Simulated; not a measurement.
## YIn₃ (space group Pm-3m, No. 221): the states at the Fermi level

The calculation's input:

```yaml
crystal:
  lattice:
    - [4.6, 0.0, 0.0]
    - [0.0, 4.6, 0.0]
    - [0.0, 0.0, 4.6]
  atoms:
    - { symbol: "Y", position: [0.0, 0.0, 0.0] }
    - { symbol: In, position: [0.0, 0.5, 0.5] }
    - { symbol: In, position: [0.5, 0.0, 0.5] }
    - { symbol: In, position: [0.5, 0.5, 0.0] }
basis:
  ecutwfc: 420
kpoints:
  mp_grid: { grid: [10, 10, 10] }
hamiltonian:
  xc: lda
  pseudopotentials: { kind: paw_fr }
scf:
  occupations: { method: gaussian, width: 0.05 }
output:
  forces: true
  eigenvalues: true
  eigenstates:
    nscf_kmesh: { grid: [22, 22, 22] }
    top_band: c12
    de_dk: true
    localisation: true
  stress: true
checkpoint:
  write: ck
  compress: false
  write_wavefunctions: false
  write_every: 100000
magnetization:
  noncollinear: true
  spin_orbit: true
```

Run with:

```sh
dft run input.yaml --threads 1 --pin off --max-ram 3072MiB --backend cpu --events-out ev --progress --plain --runs-dir out
```

Level of theory: DFT LDA, spin-orbit coupling, plane waves, PAW; levels and slopes on a dense k mesh at the converged density. Non-magnetic. With an inversion centre and no moment every band is doubly degenerate; a pair is shown and named once. k mesh for the levels: 22×22×22. Unrelaxed database geometry (residual pressure −4 GPa).

### 1. The sheets

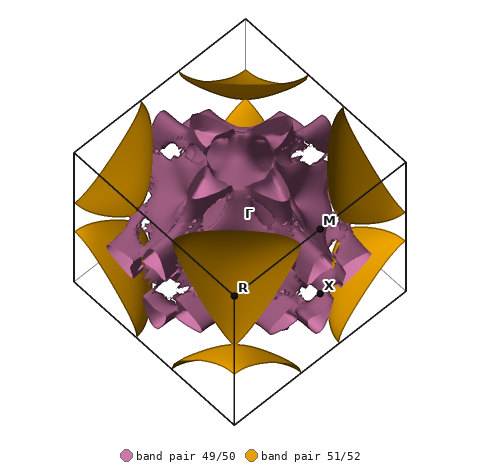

Computed Fermi surface of this crystal. Each colour is one band. The brighter face of a sheet looks towards empty states.

> Describe the Fermi surface sheet by sheet.

Two doubly degenerate bands cross the Fermi level; this is a three-dimensional metal.

Band pair 49/50: an open hole network that joins neighbouring zones in all directions (18 % of the zone).
Band pair 51/52: one electron pocket centred at R (18 % of the zone).
A pocket cut by a face of the zone is counted once with the part on the opposite face.
The shape of the surface of band pair 49/50 changes its kind within 0.08 eV of this level, so small parts may appear, vanish, join or separate.

> How large are the density of states and the plasma frequency?

The density of states at the Fermi level is 2.7 states/eV per primitive cell. The intraband plasma frequency is 5.6 eV in all directions.

### 2. Cuts and bands

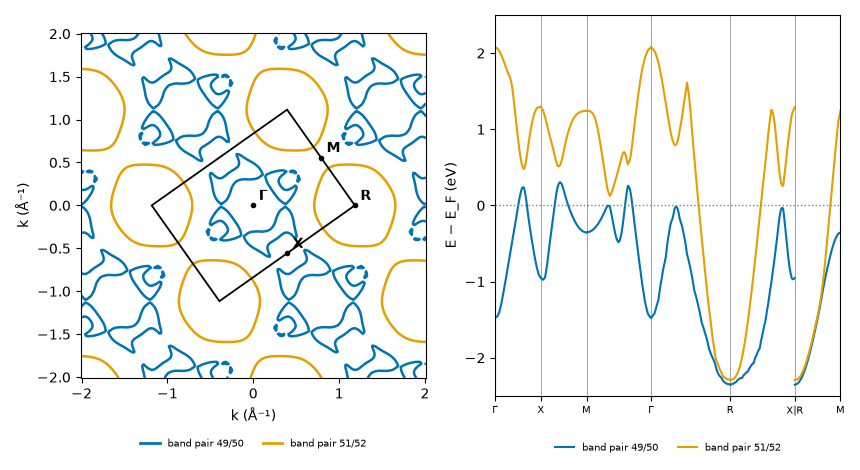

This crystal: cut through the Fermi surface in the plane through Γ, R and M, and the bands that cross the Fermi level.

> For each band, read its level at the labelled points (eV from the Fermi level).

```json
{"band": "band pair 49/50", "Γ": "−1.48", "R": "−2.35", "M": "−0.35", "X": "−0.95"}
{"band": "band pair 51/52", "Γ": "+2.08", "R": "−2.29", "M": "+1.24", "X": "+1.29"}
```

Negative values are filled states.

### 3. Quantum oscillations

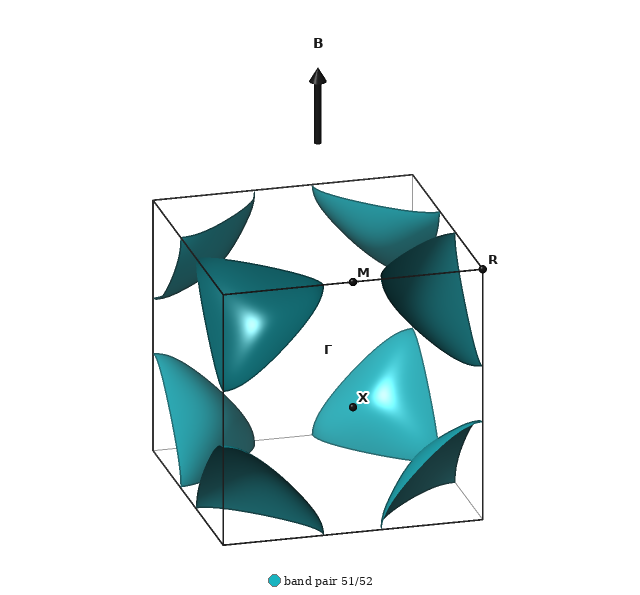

A band of this crystal with a closed pocket at the Fermi level (other bands may have more); the arrow B points along ⟨100⟩. One band is drawn. The brighter face of a sheet looks towards empty states. Conventional cell: a = 4.60 Å, b = 4.60 Å, c = 4.60 Å, α = 90.00°, β = 90.00°, γ = 90.00°.

> Estimate the largest cross-section normal to ⟨100⟩, and the quantum-oscillation frequency for a field along ⟨100⟩, of the pocket of band pair 51/52 at R.

The electron pocket of band pair 51/52 at R: about 0.75 Å⁻², so F = ħA/2πe ≈ 7.9 kT; it holds 0.36 electrons per cell.

### 4. Weight on the atoms

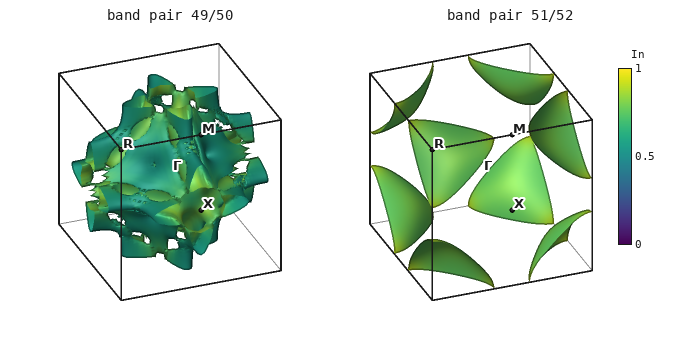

Fermi surface of this crystal, coloured by the weight of the states on In (Voronoi cells).

> How much In character do the sheets have, and what else?

Band pair 49/50: In (67 %) and Y (33 %). Band pair 51/52: In (79 %) and Y (21 %).

### 5. Speeds

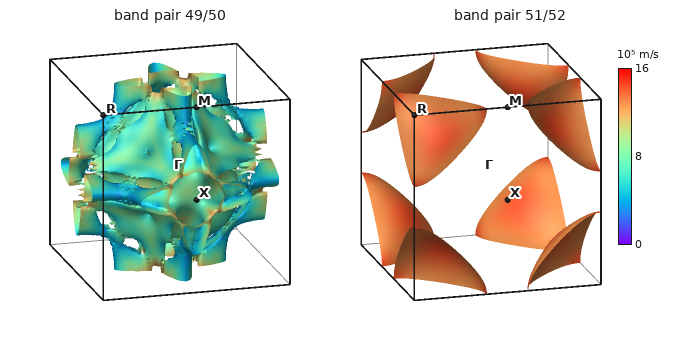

Fermi surface of this crystal, coloured by the Fermi speed.

> How fast are the electrons on each sheet?

Band pair 49/50: 4.1 to 11 × 10⁵ m/s over most of the sheet, 7.1 × 10⁵ m/s on average over states. Band pair 51/52: 13 to 14 × 10⁵ m/s over most of the sheet, 13 × 10⁵ m/s on average over states.

> Which of these bands adds most to the density of states at the Fermi level?

Band pair 49/50, with 2.4 of 2.7 states/eV per cell.

Necks and pockets thinner than about two mesh steps aren't resolved, so separate pockets may in truth be joined.

Time for the whole run: 21 min on 1 thread of Arm Neoverse N1 (shared host), peak memory 1.9 GiB.
